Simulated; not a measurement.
**Run report: Ni₁₂O, geometry relaxation (part 1 of 3)**

System: Ni₁₂O (slab, 13 atoms in the cell).
Method: DFT PBE+D3(BJ), scalar-relativistic, plane waves, PAW, spin-polarised.

The structure derives from an entry of the Crystallography Open Database. The input holds or restrains some coordinates. Forces given for the steps count only the free coordinates.

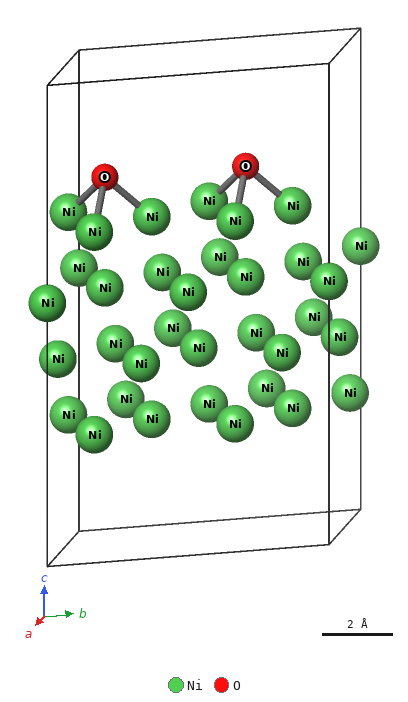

The input geometry (ball-and-stick view of the 1 × 2 repeat of the cell, with the vacuum cut short, seen slightly off an axis). An atom can appear more than once, as a periodic image.

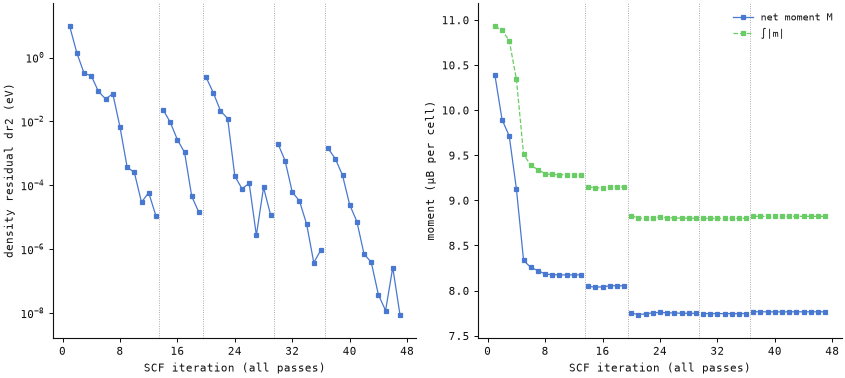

Convergence of the self-consistent field: density residual dr2 and magnetic moment against the SCF iteration. The dotted lines part the SCF passes of the relaxation: geometry steps, rejected trials and re-solves on a re-selected basis. The 5 passes take 6 to 13 iterations each, 47 in all. The net moment goes from 10.4 to 7.8 μB per cell.

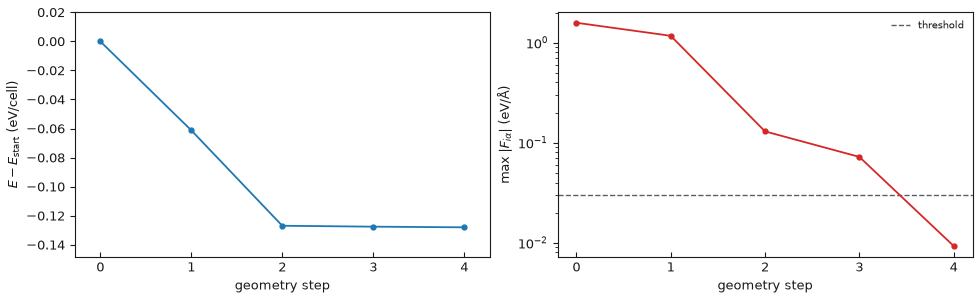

Progress of the restrained relaxation, step by step (the first geometry is step 0 here and step 1 in the log).

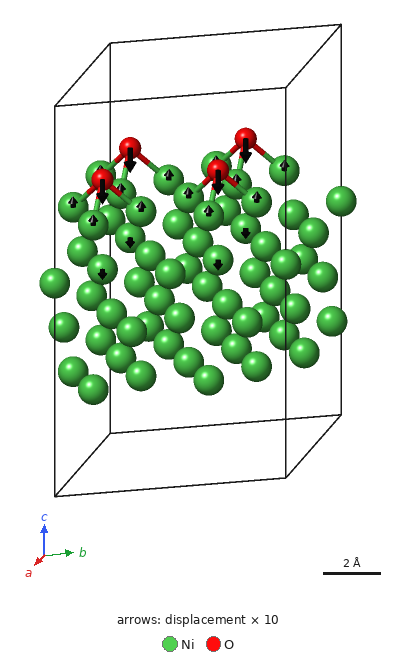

The starting structure with the displacements as black arrows, magnified 10 times (ball-and-stick view of the 2 × 2 repeat of the cell, with the vacuum cut short, seen slightly off an axis). After 4 geometry steps the energy has fallen by 0.128 eV per cell of the calculation. The largest force component goes from 1.6 to 0.0093 eV/Å. The atom that moves furthest is O13 (0.092 Å). Largest moves by element: O 0.092 Å, Ni 0.041 Å. The cell doesn't change. Among the contacts that change: Ni10–O13 1.912 → 1.827 Å. Among the angles that change: Ni10–O13–Ni11 80.1° → 84.8°. (Atoms are counted from 1 in the order of the input.)

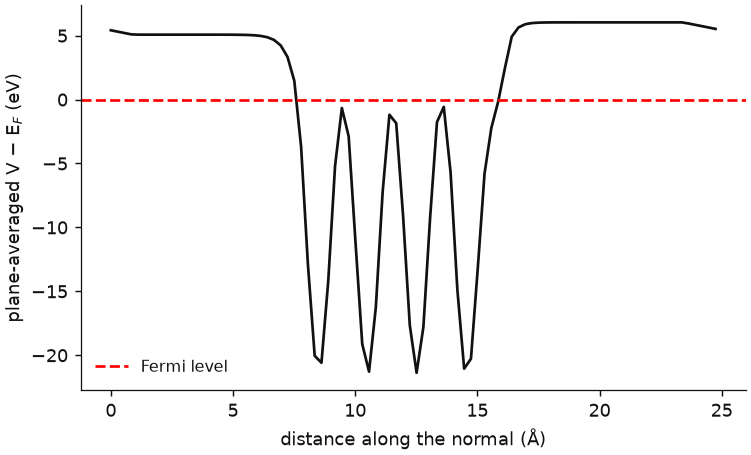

Plane average of the electrostatic potential energy of an electron across the cell, from the Fermi level. The vacuum level lies 6.04 eV above the Fermi level on the upper side and 5.08 eV on the lower.

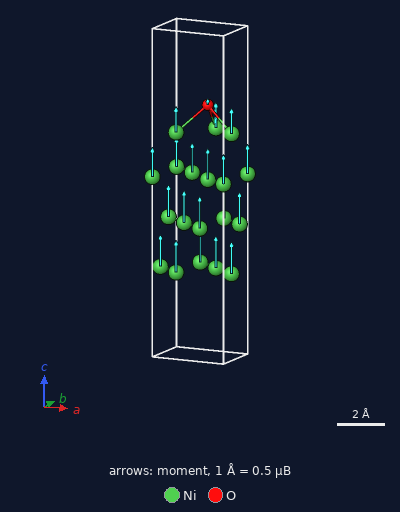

Magnetic moments of the sites as teal arrows (ball-and-stick view of the cell of the calculation, with the vacuum cut short, seen slightly off an axis); small moments hardly show. The run is collinear, so the axis drawn is arbitrary. Site moments: Ni1, Ni2, Ni3, Ni4, Ni5, Ni6 (0.71 μB); Ni7 (0.69 μB); Ni8, Ni9 (0.66 μB); Ni10, Ni11, Ni12 (0.57 μB); O13 (0.15 μB). They are counted near the atoms and needn't add up to the moment of the cell. Atoms are counted from 1 in the order of the input.

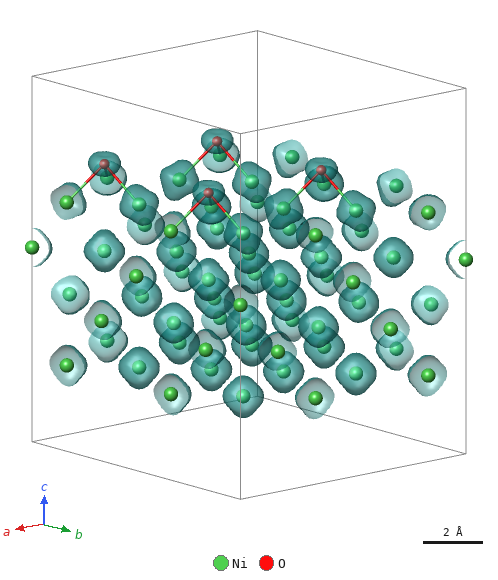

Isosurfaces of the magnetisation density (up minus down) at +0.1 (teal) and −0.1 e/Å³ (pink), seen at an oblique angle. Sticks mark near contacts. The cell of the calculation (13 atoms) carries 7.8 μB net. Only one sign reaches the isovalue. Core electrons are frozen (PAW), so the fields are smoothed inside the atomic spheres.

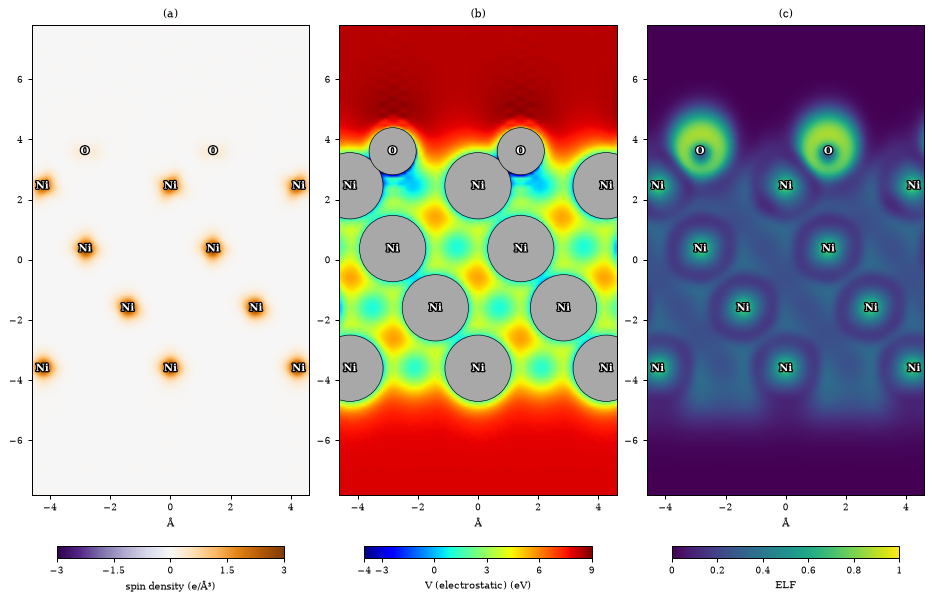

(a) magnetisation density (up minus down); (b) electrostatic potential (local pseudopotential plus Hartree) felt by an electron; (c) ELF on the (11̄0) plane of the calculation cell, a cut from vacuum to vacuum. Grey discs, where drawn, cover atomic cores. The section cuts through Ni and O sites. Ni–O (1.83 Å): the ELF is about 0.25 at the midpoint (no shared pair; the contact is polar). The strong features right at Ni lie inside the PAW spheres (semicore, d or f shells) and say nothing about bonding. The cell of the calculation (13 atoms) carries 7.8 μB net.

The input that produced these results follows, with the program's output.

The input
```yaml
crystal:
  lattice:
    - [4.2598905986, 0.0, 0.0]
    - [-2.1299452993, 3.6891734757, 0.0]
    - [0.0, 0.0, 25.0243950588]
  atoms:
    - { symbol: Ni, position: [0.0, 0.3333333333, 0.3396685506], spin: 0.76 }
    - { symbol: Ni, position: [0.3333333333, 0.0, 0.3396685506], spin: 0.76 }
    - { symbol: Ni, position: [0.6666666667, 0.6666666667, 0.3396685506], spin: 0.76 }
    - { symbol: Ni, position: [0.3333333333, 0.3333333333, 0.4199155129], spin: 0.78 }
    - { symbol: Ni, position: [0.6666666667, 0.0, 0.4199155129], spin: 0.78 }
    - { symbol: Ni, position: [0.0, 0.6666666667, 0.4199155129], spin: 0.78 }
    - { symbol: Ni, position: [0.6666666667, 0.3333333333, 0.5001624752], spin: 0.78 }
    - { symbol: Ni, position: [0.0, 0.0, 0.5001624752], spin: 0.78 }
    - { symbol: Ni, position: [0.3333333333, 0.6666666667, 0.5001624752], spin: 0.78 }
    - { symbol: Ni, position: [0.0, 0.3333333333, 0.5804094375], spin: 0.76 }
    - { symbol: Ni, position: [0.3333333333, 0.0, 0.5804094375], spin: 0.76 }
    - { symbol: Ni, position: [0.6666666667, 0.6666666667, 0.5804094375], spin: 0.76 }
    - { symbol: O, position: [0.6666666667, 0.3333333333, 0.6315595251], spin: 2.0 }
basis:
  ecutwfc: 420
kpoints:
  mp_grid: { grid: [9, 9, 1] }
hamiltonian:
  xc: pbe
  dispersion: d3bj
scf:
  occupations: { method: gaussian, width: 0.1 }
output:
  forces: true
  eigenvalues: true
  populations: true
  write_density: true
  write_potential: true
  elf: true
  volumetric_format: npy
magnetization:
  spin_polarized: true
relax:
  adjacent_minimum: "off"
  f_tol: 0.03
  max_steps: 70
  constraints: [{ sites: [0, 1, 2, 3, 4, 5] }]
efield:
  axis: 3
  dipole_correction: true
```

Run as:
```bash
dft run input.yaml --threads 4 --pin off --max-ram 10240MiB --backend cpu --events-out ev --progress --plain --runs-dir out
```

The program's output
```
Engine: dft, x86_64-unknown-linux-gnu
Pseudopotentials: kind: paw
Pseudopotential: Ni, paw, valence charge 18, recommended cutoff 420 eV (normal), Ni.paw
Pseudopotential: O, paw, valence charge 6, recommended cutoff 420 eV (normal), O.paw
Functional definition: PBE
  parameter kappa = 0.804
  parameter beta = 0.06672455060314922
  exchange = pbe_x(kappa = kappa, mu = beta*pi^2/3)
  correlation = pbe_c(beta = beta)
Crystal: 13 atoms, lattice volume = 393.270 Å³
Basis set: ecut = 420 eV, 7613 PW (Γ), exchange–correlation on 60×60×360 points (8 copies of the dense FFT grid, shifted against one another)
Bands: 140, of which v1, the nominal top of the filled ones, is band 111 counted from 1 (110 counted from 0)
Symmetry: 6 space group operations
k-points: 12 of 81 (time reversal used)
Non-local potential: Ni, projectors of the file, l = 0: 3, l = 1: 2, l = 2: 3, l = 3: 1
Non-local potential: O, projectors of the file, l = 0: 2, l = 1: 2, l = 2: 1
PAW form: soft (Blöchl's): semilocal exchange-correlation on the pseudo side does not see the compensation charge
PAW one-centre angular grid: Ni, 590 points (default); XC on 64 Gauss nodes
PAW one-centre angular grid: O, 110 points (default); XC on 64 Gauss nodes
Initial density: superposition of atomic densities (neutral atoms: chi_scale 0, normalization atom)
Starting moments: Σ|m| = 11.24 μB on 13 of 13 sites
Initial wavefunctions: pseudopotential atomic-orbital guess
Functional: x = pbe(κ = 0.804, μ = 0.2195149727645171), c = pbe(β = 0.06672455060314922)
SCF iter   1: F=—  HF=-70630.743692 eV  |F-HF|=—  |Δ(HF+E_count)|=         —  Δρ=3.94e-2 (↑1.89e-2 ↓3.94e-2)  dr2=9.41e0  dr2_m=1.97e0  M=10.391 μB ∫|m|=10.928 μB  β_m=1.00  ethr=3.10e-3  p=0.000 e·Å  D=2.43e-7 V/Å  ΔV_dip=-0.00 eV  dr2_dipole=1.08e-1  V_vac-E_F(+/−)=7.20/7.20 eV  ⟨swp⟩=10.4  Hψ=17772  notcnv=0  defer=176
Mixer restart at iter 1: flushing history
efield: sawtooth ramp at fractional position 0.9356 (placed from the atoms, in the widest stretch of the axis that holds none; the zero of the levels goes with the place), width 0.1000; the density the first Hamiltonian is built on has a dipole p = 0.000 e·Å; the dipole correction subtracts the counter field D = 2.43e-7 V/Å, which shifts the + side's vacuum level by -0.00 eV against the − side's; the planar-averaged density in the ramp window peaks in size at 8.4e-6 e/Å³
preconditioner: auto → LDOS  [metal: Δε(μ)=0.005 eV  Ē_g=8.090 eV  σ=0.100 eV  W_gap=0.03  n_scr=108 (ndim 8)  ℏωp=21.0 eV  f_vac=0.609  D(μ)=22.09/eV (n_scr^D=204)]
spin=Collinear: LDOS preconditioning applied to the charge; magnetization (m = ρ↑ − ρ↓) channel mixes plain (no charge-response kernel on spin).
SCF iter   2: F=—  HF=-70633.286071 eV  |F-HF|=—  |Δ(HF+E_count)|=    2.54e0  Δρ=1.23e-2 (↑1.12e-2 ↓1.23e-2)  dr2=1.38e0  dr2_m=8.93e-2  M=9.895 μB ∫|m|=10.884 μB  β_m=0.33  ethr=3.10e-3  p=-0.004 e·Å  D=-1.66e-3 V/Å  ΔV_dip=0.04 eV  dr2_dipole=1.66e-4  V_vac-E_F(+/−)=6.56/6.52 eV  ⟨swp⟩=2.0  Hψ=5428  notcnv=0  defer=421
density mixer auto → msr1: a metal under ldos (density of states about μ 3.47 of a free-electron gas's, 108 screened modes)
SCF iter   3: F=—  HF=-70638.364580 eV  |F-HF|=—  |Δ(HF+E_count)|=    5.08e0  Δρ=7.98e-3 (↑5.64e-3 ↓7.98e-3)  dr2=3.22e-1  dr2_m=5.39e-2  M=9.714 μB ∫|m|=10.772 μB  β_m=0.52  ethr=6.20e-4  p=-0.023 e·Å  D=-1.04e-2 V/Å  ΔV_dip=0.26 eV  dr2_dipole=1.51e-3  V_vac-E_F(+/−)=6.31/6.05 eV  ⟨swp⟩=3.0  Hψ=5391  notcnv=0  defer=424
SCF iter   4: F=—  HF=-70643.171968 eV  |F-HF|=—  |Δ(HF+E_count)|=    4.81e0  Δρ=8.76e-3 (↑3.33e-3 ↓8.76e-3)  dr2=2.68e-1  dr2_m=6.20e-2  M=9.128 μB ∫|m|=10.342 μB  β_m=0.76  ethr=1.45e-4  p=-0.070 e·Å  D=-3.22e-2 V/Å  ΔV_dip=0.81 eV  dr2_dipole=1.19e-2  V_vac-E_F(+/−)=6.28/5.48 eV  ⟨swp⟩=3.5  Hψ=7728  notcnv=0  defer=428
SCF iter   5: F=—  HF=-70644.070373 eV  |F-HF|=—  |Δ(HF+E_count)|=         —  Δρ=6.89e-3 (↑4.85e-3 ↓6.89e-3)  dr2=8.69e-2  dr2_m=1.03e-1  M=8.334 μB ∫|m|=9.513 μB  β_m=0.76  ethr=1.21e-4  p=-0.115 e·Å  D=-5.29e-2 V/Å  ΔV_dip=1.32 eV  dr2_dipole=4.46e-4  V_vac-E_F(+/−)=6.50/5.18 eV  ⟨swp⟩=2.3  Hψ=6166  notcnv=0  defer=429
SCF iter   6: F=—  HF=-70644.068171 eV  |F-HF|=—  |Δ(HF+E_count)|=   2.20e-3  Δρ=4.40e-3 (↑1.47e-3 ↓4.40e-3)  dr2=5.05e-2  dr2_m=2.13e-2  M=8.257 μB ∫|m|=9.387 μB  β_m=0.88  ethr=3.91e-5  p=-0.118 e·Å  D=-5.43e-2 V/Å  ΔV_dip=1.36 eV  dr2_dipole=1.16e-3  V_vac-E_F(+/−)=6.54/5.18 eV  ⟨swp⟩=2.1  Hψ=5634  notcnv=0  defer=422
SCF iter   7: F=—  HF=-70644.084980 eV  |F-HF|=—  |Δ(HF+E_count)|=   1.68e-2  Δρ=3.46e-3 (↑2.50e-3 ↓3.46e-3)  dr2=7.37e-2  dr2_m=3.89e-3  M=8.222 μB ∫|m|=9.342 μB  β_m=0.73  ethr=2.28e-5  p=-0.124 e·Å  D=-5.70e-2 V/Å  ΔV_dip=1.43 eV  dr2_dipole=6.49e-4  V_vac-E_F(+/−)=6.48/5.05 eV  ⟨swp⟩=2.5  Hψ=6264  notcnv=0  defer=422
SCF iter   8: F=—  HF=-70644.069348 eV  |F-HF|=—  |Δ(HF+E_count)|=   1.56e-2  Δρ=1.02e-3 (↑6.81e-4 ↓1.02e-3)  dr2=6.75e-3  dr2_m=4.61e-4  M=8.184 μB ∫|m|=9.295 μB  β_m=0.62  ethr=2.28e-5  p=-0.124 e·Å  D=-5.68e-2 V/Å  ΔV_dip=1.42 eV  dr2_dipole=5.49e-5  V_vac-E_F(+/−)=6.52/5.09 eV  ⟨swp⟩=2.3  Hψ=5989  notcnv=0  defer=422
SCF iter   9: F=—  HF=-70644.067291 eV  |F-HF|=—  |Δ(HF+E_count)|=   2.06e-3  Δρ=3.26e-4 (↑2.79e-4 ↓3.26e-4)  dr2=3.68e-4  dr2_m=2.23e-4  M=8.176 μB ∫|m|=9.287 μB  β_m=0.72  ethr=3.04e-6  p=-0.125 e·Å  D=-5.74e-2 V/Å  ΔV_dip=1.44 eV  dr2_dipole=1.79e-6  V_vac-E_F(+/−)=6.51/5.08 eV  ⟨swp⟩=2.8  Hψ=5620  notcnv=0  defer=422
SCF iter  10: F=—  HF=-70644.067491 eV  |F-HF|=—  |Δ(HF+E_count)|=   2.00e-4  Δρ=1.88e-4 (↑1.56e-4 ↓1.88e-4)  dr2=2.54e-4  dr2_m=2.17e-5  M=8.174 μB ∫|m|=9.284 μB  β_m=0.67  ethr=1.66e-7  p=-0.124 e·Å  D=-5.70e-2 V/Å  ΔV_dip=1.43 eV  dr2_dipole=1.20e-5  V_vac-E_F(+/−)=6.50/5.08 eV  ⟨swp⟩=2.3  Hψ=6295  notcnv=0  defer=422
SCF iter  11: F=—  HF=-70644.067436 eV  |F-HF|=—  |Δ(HF+E_count)|=   5.57e-5  Δρ=7.72e-5 (↑4.63e-5 ↓7.72e-5)  dr2=2.95e-5  dr2_m=3.60e-6  M=8.174 μB ∫|m|=9.284 μB  β_m=0.63  ethr=1.15e-7  p=-0.124 e·Å  D=-5.71e-2 V/Å  ΔV_dip=1.43 eV  dr2_dipole=4.17e-7  V_vac-E_F(+/−)=6.50/5.08 eV  ⟨swp⟩=2.2  Hψ=5111  notcnv=0  defer=422
SCF iter  12: F=—  HF=-70644.067433 eV  |F-HF|=—  |Δ(HF+E_count)|=   2.15e-6  Δρ=7.47e-5 (↑4.22e-5 ↓7.47e-5)  dr2=5.90e-5  dr2_m=2.42e-6  M=8.174 μB ∫|m|=9.283 μB  β_m=0.52  ethr=1.33e-8  p=-0.124 e·Å  D=-5.70e-2 V/Å  ΔV_dip=1.43 eV  dr2_dipole=8.57e-6  V_vac-E_F(+/−)=6.50/5.08 eV  ⟨swp⟩=2.8  Hψ=6484  notcnv=0  defer=422
SCF iter  13: F=-70644.067419 eV  HF=-70644.067431 eV  |F-HF|=1.20e-5  |Δ(HF+E_count)|=   2.12e-6  Δρ=3.49e-5 (↑1.57e-5 ↓3.49e-5)  dr2=1.12e-5  dr2_m=6.58e-7  M=8.174 μB ∫|m|=9.283 μB  ethr=1.01e-8  p=-0.124 e·Å  D=-5.70e-2 V/Å  ΔV_dip=1.43 eV  dr2_dipole=1.71e-6  V_vac-E_F(+/−)=6.50/5.08 eV  ⟨swp⟩=22.6  Hψ=35866  notcnv=0
SCF 1 converged in 13 iterations: F = -70644.067419 eV  dr2 = 1.12e-5
  greatest PAW one-centre occupation: 1.001 electrons in one spin orbital (limit 2), on the Ni atom at site 1 (counted from 0), in its partial waves of l = 1
```

Run time: the PBE+D3(BJ) relaxation behind this (13 atoms in its input) needed 2.4 min on 4 threads of Intel Xeon 6975P-C (Granite Rapids), with a peak memory of 2 GiB. The host was shared, so the time is rough. The program was a development build.
